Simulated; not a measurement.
# Rb₂Te: infrared and Raman lines

Rb₂Te (space group Fm3̄m, No. 225), a = 8.262 Å. The modes were computed with LDA by linear response (a plane-wave cutoff of 925 eV and 6 × 6 × 6 k-points). Each line is drawn with a width of 4 cm⁻¹, chosen for the plot; the lines are those of transverse modes, and the longitudinal ones of polar modes lie higher.

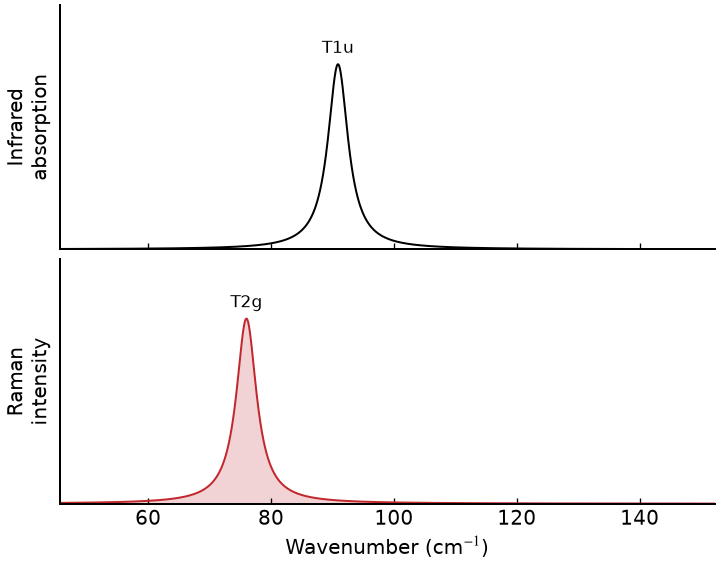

Of the 9 modes at the zone centre three are acoustic. The other 6 lie at two frequencies. Only the T1u mode at 90.9 cm⁻¹ shows in the infrared spectrum. Only the T2g mode at 76.0 cm⁻¹ shows in the Raman spectrum. The crystal has a centre of inversion, so no mode shows in both spectra. The vibrations raise the dielectric constant from 3.62 (electrons alone) to 5.68. By the Lyddane–Sachs–Teller relation the longitudinal partner of the single infrared mode then lies at 114 cm⁻¹.

| frequency (cm⁻¹) | modes | symmetry | infrared (strongest = 100) | Raman (strongest = 100) |
| --- | --- | --- | --- | --- |
| 76.0 | 3 | T2g | 0 | 100 |
| 90.9 | 3 | T1u | 100 | 0 |

The structure is taken as given: this run doesn't tell whether it is the form that the compound takes at room conditions.

Measured cost: 2.7 min on 8 threads of Arm Neoverse V1, shared host (DFPT phonons and Raman tensors, LDA, Rb2Te, 3 atoms, k-mesh 6×6×6, cutoff 925.2 eV).
